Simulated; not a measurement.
**Single-point calculation of YMn2 (part 1 of 2)**

System: YMn2 (Fd-3m, 6 atoms in the cell).
Method: DFT PBE, scalar-relativistic, plane waves, PAW, spin-polarised.

The structure derives from an entry of the Crystallography Open Database. Figures and captions count atoms from 1; the log counts them from 0 in places.

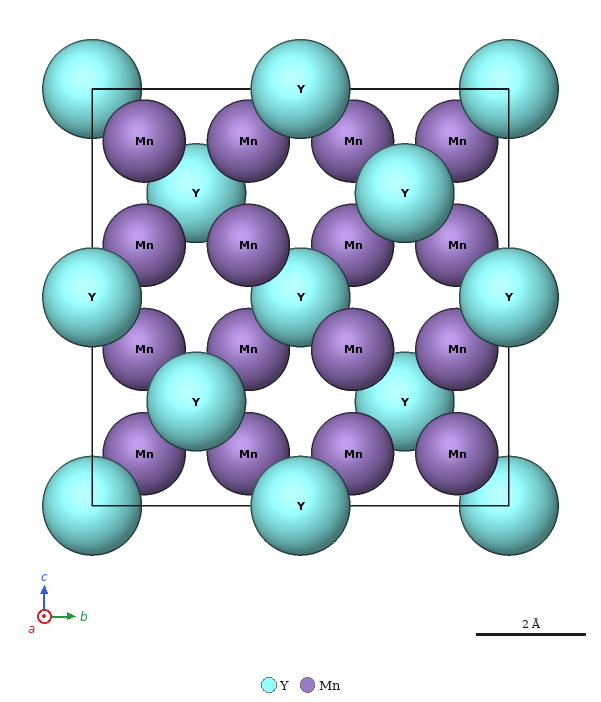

Fig. 1: The structure as given in the input (spheres-only view of the cell 4 times as large as that of the calculation, set on its symmetry axes, along the a axis).

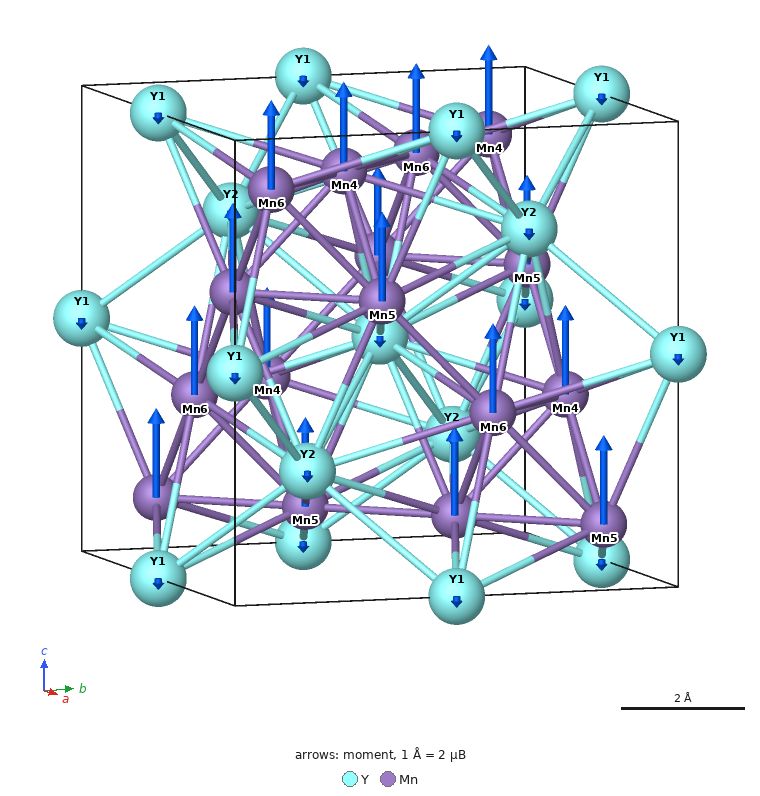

Fig. 2: Magnetic moments of the sites as blue arrows (ball-and-stick view of the cell 4 times as large as that of the calculation, set on its symmetry axes, seen slightly off an axis; atoms are numbered from 1 in the order of the input); small moments hardly show. The run is collinear, so the axis drawn is arbitrary. Site moments: all 4 Mn atoms (2.94 μB); Y1, Y2 (−0.38 μB). They are counted near the atoms and needn't add up to the moment of the cell.

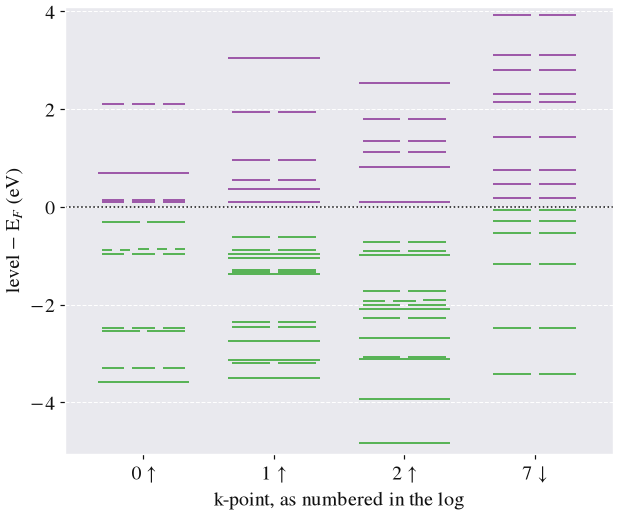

Fig. 3: Kohn–Sham levels near the Fermi level (dotted) at the few k-points that the log prints; levels within 0.02 eV of each other stand side by side. The system is metallic on the full mesh.

The input and output of the run follow.

### Input
```yaml
crystal:
  lattice:
    - [0.0, 3.83, 3.83]
    - [3.83, 0.0, 3.83]
    - [3.83, 3.83, 0.0]
  atoms:
    - { symbol: "Y", position: [0.5, 0.5, 0.5] }
    - { symbol: "Y", position: [0.75, 0.75, 0.75] }
    - { symbol: Mn, position: [0.125, 0.125, 0.125], spin: 4.0 }
    - { symbol: Mn, position: [0.625, 0.125, 0.125], spin: 4.0 }
    - { symbol: Mn, position: [0.125, 0.125, 0.625], spin: 4.0 }
    - { symbol: Mn, position: [0.125, 0.625, 0.125], spin: 4.0 }
basis:
  ecutwfc: 420
kpoints:
  mp_grid: { grid: [4, 4, 4] }
hamiltonian:
  xc: pbe
scf:
  occupations: { method: gaussian, width: 0.1 }
output:
  forces: true
  stress: true
  eigenvalues: true
  populations: true
magnetization:
  spin_polarized: true
```

Command:
```bash
dft run input.yaml --threads 1 --pin off --max-ram 2560MiB --backend cpu --events-out ev --progress --plain --runs-dir out
```

### The program's output
```
Engine: dft, aarch64-unknown-linux-gnu
Pseudopotentials: kind: paw
Pseudopotential: Y, paw, valence charge 11, recommended cutoff 420 eV (normal), Y.paw
Pseudopotential: Mn, paw, valence charge 15, recommended cutoff 420 eV (normal), Mn.paw
Functional definition: PBE
  parameter kappa = 0.804
  parameter beta = 0.06672455060314922
  exchange = pbe_x(kappa = kappa, mu = beta*pi^2/3)
  correlation = pbe_c(beta = beta)
Crystal: 6 atoms, lattice volume = 112.364 Å³
Basis set: ecut = 420 eV, 2133 PW (Γ), exchange–correlation on 80×80×80 points (8 copies of the dense FFT grid, shifted against one another)
Bands: 59, of which v1, the nominal top of the filled ones, is band 41 counted from 1 (40 counted from 0)
Symmetry: 48 space group operations
Space group: Fd-3m (ITA 227), of the structure as read, at distance tolerance 4.8e-5 Å
Magnetic group: BNS 227.128 (UNI 1630), of the structure as read, at distance tolerance 4.8e-5 Å
k-points: 8 of 64
Non-local potential: Y, projectors of the file, l = 0: 3, l = 1: 2, l = 2: 2, l = 3: 1
Non-local potential: Mn, projectors of the file, l = 0: 3, l = 1: 2, l = 2: 3, l = 3: 1
PAW form: soft (Blöchl's): semilocal exchange-correlation on the pseudo side does not see the compensation charge
PAW one-centre angular grid: Y, 590 points (default); XC on 64 Gauss nodes
PAW one-centre angular grid: Mn, 590 points (default); XC on 64 Gauss nodes
Initial density: superposition of atomic densities (chi_scale 0.1, normalization cell)
Starting moments: Σ|m| = 16 μB on 4 of 6 sites
Initial wavefunctions: pseudopotential atomic-orbital guess
Functional: x = pbe(κ = 0.804, μ = 0.2195149727645171), c = pbe(β = 0.06672455060314922)
iter 1 solved again at ethr=2.96e-3 eV; its pass at ethr=3.10e-3 eV (dr2=2.43e0 eV) is discarded
SCF iter   1: F=—  HF=-23292.089215 eV  |F-HF|=—  |Δ(HF+E_count)|=         —  Δρ=1.17e-1 (↑1.17e-1 ↓7.78e-2)  dr2=2.45e0  dr2_m=9.57e0  M=9.279 μB ∫|m|=10.109 μB  β_m=0.30  ethr=2.96e-3  ⟨swp⟩=1.2  Hψ=3921  notcnv=0
Mixer restart at iter 1: flushing history
preconditioner: auto → Kerker (q_TF=auto, 2.589 Å⁻¹)  [metal: Δε(μ)=0.037 eV  Ē_g=9.700 eV  σ=0.100 eV  W_gap=0.21  n_scr=26 (ndim 8)  ℏωp=23.8 eV  f_vac=0.000  D(μ)=18.13/eV (n_scr^D=306)]
spin=Collinear: Kerker preconditioning applied to the charge; magnetization (m = ρ↑ − ρ↓) channel mixes plain (no charge-response kernel on spin).
SCF iter   2: F=—  HF=-23289.604914 eV  |F-HF|=—  |Δ(HF+E_count)|=    2.48e0  Δρ=3.18e-2 (↑2.25e-2 ↓3.18e-2)  dr2=1.44e0  dr2_m=6.39e-1  M=11.617 μB ∫|m|=12.605 μB  β_m=0.35  ethr=2.96e-3  ⟨swp⟩=2.5  Hψ=1460  notcnv=0
SCF iter   3: F=—  HF=-23290.389659 eV  |F-HF|=—  |Δ(HF+E_count)|=   7.85e-1  Δρ=2.34e-2 (↑1.56e-2 ↓2.34e-2)  dr2=1.08e0  dr2_m=3.26e-1  M=11.363 μB ∫|m|=12.543 μB  β_m=0.67  ethr=1.76e-3  ⟨swp⟩=2.0  Hψ=1256  notcnv=0  defer=81
SCF iter   4: F=—  HF=-23290.930065 eV  |F-HF|=—  |Δ(HF+E_count)|=   5.40e-1  Δρ=5.20e-3 (↑5.20e-3 ↓3.68e-3)  dr2=9.20e-2  dr2_m=9.59e-3  M=10.636 μB ∫|m|=12.569 μB  β_m=0.79  ethr=1.31e-3  ⟨swp⟩=3.0  Hψ=1522  notcnv=0  defer=81
SCF iter   5: F=—  HF=-23290.974082 eV  |F-HF|=—  |Δ(HF+E_count)|=   4.40e-2  Δρ=5.68e-3 (↑4.01e-3 ↓5.68e-3)  dr2=1.00e-1  dr2_m=3.53e-3  M=10.462 μB ∫|m|=12.731 μB  β_m=0.79  ethr=1.12e-4  ⟨swp⟩=2.2  Hψ=1485  notcnv=0  defer=83
SCF iter   6: F=—  HF=-23291.002966 eV  |F-HF|=—  |Δ(HF+E_count)|=   2.89e-2  Δρ=4.61e-3 (↑4.61e-3 ↓2.02e-3)  dr2=1.41e-2  dr2_m=9.13e-3  M=10.808 μB ∫|m|=13.038 μB  β_m=0.88  ethr=1.12e-4  ⟨swp⟩=2.1  Hψ=1439  notcnv=0  defer=85
SCF iter   7: F=—  HF=-23291.008535 eV  |F-HF|=—  |Δ(HF+E_count)|=   5.57e-3  Δρ=3.05e-3 (↑3.05e-3 ↓2.85e-3)  dr2=6.24e-4  dr2_m=8.63e-3  M=10.748 μB ∫|m|=13.138 μB  β_m=0.94  ethr=1.72e-5  ⟨swp⟩=2.0  Hψ=1378  notcnv=0  defer=85
SCF iter   8: F=—  HF=-23291.010743 eV  |F-HF|=—  |Δ(HF+E_count)|=   2.21e-3  Δρ=2.58e-3 (↑2.58e-3 ↓2.10e-3)  dr2=4.01e-4  dr2_m=5.51e-3  M=10.796 μB ∫|m|=13.286 μB  β_m=0.97  ethr=7.61e-7  ⟨swp⟩=2.2  Hψ=1609  notcnv=0  defer=85
SCF iter   9: F=—  HF=-23291.010785 eV  |F-HF|=—  |Δ(HF+E_count)|=         —  Δρ=1.45e-3 (↑1.45e-3 ↓1.28e-3)  dr2=8.38e-5  dr2_m=1.88e-3  M=10.829 μB ∫|m|=13.367 μB  β_m=0.97  ethr=4.90e-7  ⟨swp⟩=2.1  Hψ=1487  notcnv=0  defer=85
Mixer restart at iter 9: flushing history
SCF iter  10: F=—  HF=-23291.010639 eV  |F-HF|=—  |Δ(HF+E_count)|=   1.45e-4  Δρ=5.42e-4 (↑1.49e-4 ↓5.42e-4)  dr2=2.58e-4  dr2_m=1.12e-4  M=10.841 μB ∫|m|=13.390 μB  β_m=0.99  ethr=1.02e-7  ⟨swp⟩=2.0  Hψ=1563  notcnv=0  defer=85
SCF iter  11: F=—  HF=-23291.010960 eV  |F-HF|=—  |Δ(HF+E_count)|=   3.21e-4  Δρ=1.37e-3 (↑1.37e-3 ↓5.29e-4)  dr2=6.34e-4  dr2_m=8.70e-4  M=10.888 μB ∫|m|=13.445 μB  β_m=0.43  ethr=1.02e-7  ⟨swp⟩=2.0  Hψ=1635  notcnv=0  defer=85  recentre
SCF iter  12: F=—  HF=-23291.010689 eV  |F-HF|=—  |Δ(HF+E_count)|=   2.70e-4  Δρ=2.70e-4 (↑5.78e-5 ↓2.70e-4)  dr2=9.01e-5  dr2_m=2.47e-5  M=10.861 μB ∫|m|=13.418 μB  β_m=0.71  ethr=1.02e-7  ⟨swp⟩=2.0  Hψ=1656  notcnv=0  defer=85
SCF iter  13: F=—  HF=-23291.010702 eV  |F-HF|=—  |Δ(HF+E_count)|=   1.28e-5  Δρ=7.02e-5 (↑7.02e-5 ↓2.51e-5)  dr2=6.80e-6  dr2_m=1.29e-6  M=10.884 μB ∫|m|=13.449 μB  β_m=0.85  ethr=1.02e-7  ⟨swp⟩=2.5  Hψ=1522  notcnv=0  defer=85
SCF iter  14: F=—  HF=-23291.010705 eV  |F-HF|=—  |Δ(HF+E_count)|=   3.03e-6  Δρ=5.28e-5 (↑5.28e-5 ↓1.69e-5)  dr2=2.86e-6  dr2_m=9.89e-7  M=10.883 μB ∫|m|=13.447 μB  β_m=0.93  ethr=8.30e-9  ⟨swp⟩=1.8  Hψ=1088  notcnv=0  defer=85
SCF iter  15: F=—  HF=-23291.010705 eV  |F-HF|=—  |Δ(HF+E_count)|=   1.07e-7  Δρ=1.06e-5 (↑3.92e-6 ↓1.06e-5)  dr2=1.91e-7  dr2_m=1.95e-8  M=10.882 μB ∫|m|=13.446 μB  β_m=0.96  ethr=3.48e-9  ⟨swp⟩=2.0  Hψ=1208  notcnv=0  defer=85
SCF iter  16: F=—  HF=-23291.010705 eV  |F-HF|=—  |Δ(HF+E_count)|=   1.21e-7  Δρ=2.07e-6 (↑1.35e-6 ↓2.07e-6)  dr2=1.01e-8  dr2_m=6.89e-10  M=10.883 μB ∫|m|=13.448 μB  β_m=0.98  ethr=2.32e-10  ⟨swp⟩=2.5  Hψ=1523  notcnv=0  defer=85
SCF iter  17: F=-23291.010705 eV  HF=-23291.010705 eV  |F-HF|=3.64e-12  |Δ(HF+E_count)|=   3.37e-9  Δρ=4.88e-7 (↑4.88e-7 ↓2.47e-7)  dr2=1.71e-10  dr2_m=8.41e-11  M=10.883 μB ∫|m|=13.448 μB  ethr=1.23e-11  ⟨swp⟩=8.0  Hψ=3416  notcnv=0
SCF 1 converged in 17 iterations: F = -23291.010705 eV  dr2 = 1.71e-10
  greatest PAW one-centre occupation: 1.001 electrons in one spin orbital (limit 2), on the Mn atom at site 2 (counted from 0), in its partial waves of l = 1
Initial density: read from a saved state, or passed on in memory by an earlier SCF of this step, an earlier step, the calling program or the single point that the run made first
Starting moments: Σ|m| = 16 μB on 4 of 6 sites; this step starts from the density that it was given
Initial wavefunctions: those read from a saved state, or passed on in memory by an earlier step or the calling program
iter 1 solved again at ethr=1.00e-12 eV; its pass at ethr=1.22e-6 eV (dr2=1.70e-10 eV) is discarded
```

Cost: a run of the PBE single point behind this (6 atoms in its input) took 57 s (wall time) on one thread of Arm Neoverse V1, with a peak memory of 0.64 GiB. The host was shared, so the time is rough. The program was a development build.
